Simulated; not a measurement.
# How the magnetic order of YCr₂Si₂C melts

YCr₂Si₂C in the tetragonal space group P4/mmm; a = 3.965 Å and c = 5.257 Å. Classical Heisenberg spins (768 of them), simulated by Monte Carlo with exchange couplings computed with LDA.

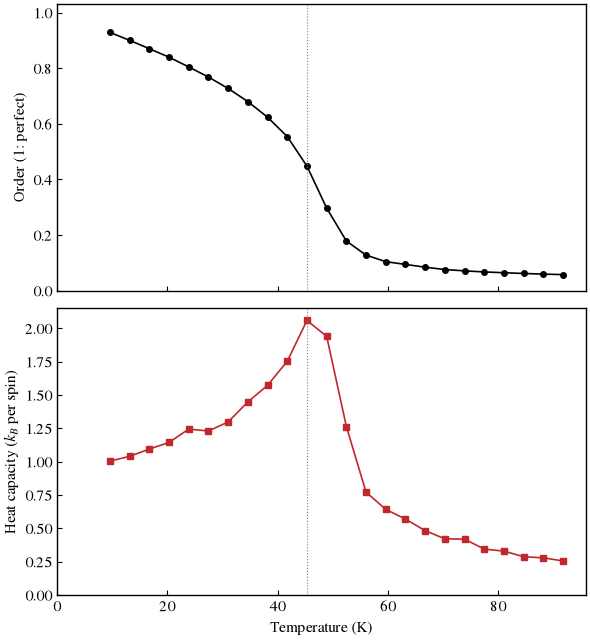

The heat capacity peaks near 45 K, where the ferromagnetic order breaks down; the grid of temperatures makes this uncertain by some 4 K. Mean-field theory with the same couplings puts the transition at 81 K, about 80 % higher, because it leaves out the fluctuations of neighbouring spins. Couplings and temperature belong to the order that was computed; the real material may order differently. Above the peak a little order remains because the simulated piece of crystal is finite, and the scatter of the points is statistical. Towards low temperature the heat capacity tends to one k_B per spin, not to zero: the spins are classical vectors.

Whether YCr₂Si₂C takes this structure at room conditions isn't tested here.

Measured cost: 13 min on 4 threads of Arm Neoverse V1, shared host (SCF, exchange couplings and bands, from a saved state, LDA, spin-polarised, YCr2Si2C, 6 atoms, k-mesh 8×8×6, cutoff 420 eV). The earlier runs whose files it reads are not counted.
